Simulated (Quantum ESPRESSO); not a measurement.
# TiGa₃: crystal structure

TiGa₃ in the tetragonal space group I4/mmm, a = 3.793 Å and c = 8.793 Å. This is the relaxed structure, by PBE in Quantum ESPRESSO.

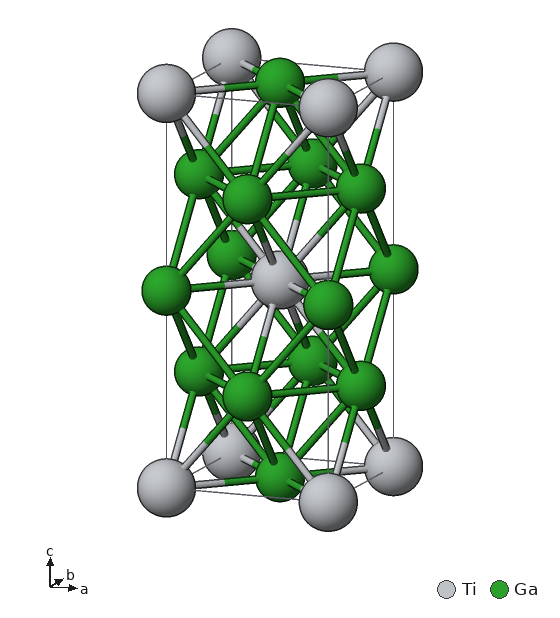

The frame is the conventional cell.

Around each Ti lie twelve Ga, at the corners of a distorted cuboctahedron, four at 2.68 Å and eight at 2.90 Å. Of the 6 Ga atoms in the cell, 2 have four Ti neighbours, 2.68 Å away, in a flat square. The other 4 have eight Ga and four Ti neighbours, four at 2.68 Å and eight at 2.90 Å, at the corners of a distorted cuboctahedron.

With 2 formula units in a cell of 126.5 Å³ the density is 6.75 g/cm³. The relaxed cell's volume is 0.4 % larger than the measured one.

Measured cost: 7.2 min on 4 MPI ranks of Arm Neoverse V2, shared host (Quantum ESPRESSO's pw.x, cell relaxation, PBE, TiGa3, 4 atoms, k-mesh 12×12×12, cutoff 544.2 eV).

[This study's Quantum ESPRESSO runs used version 7.5.]
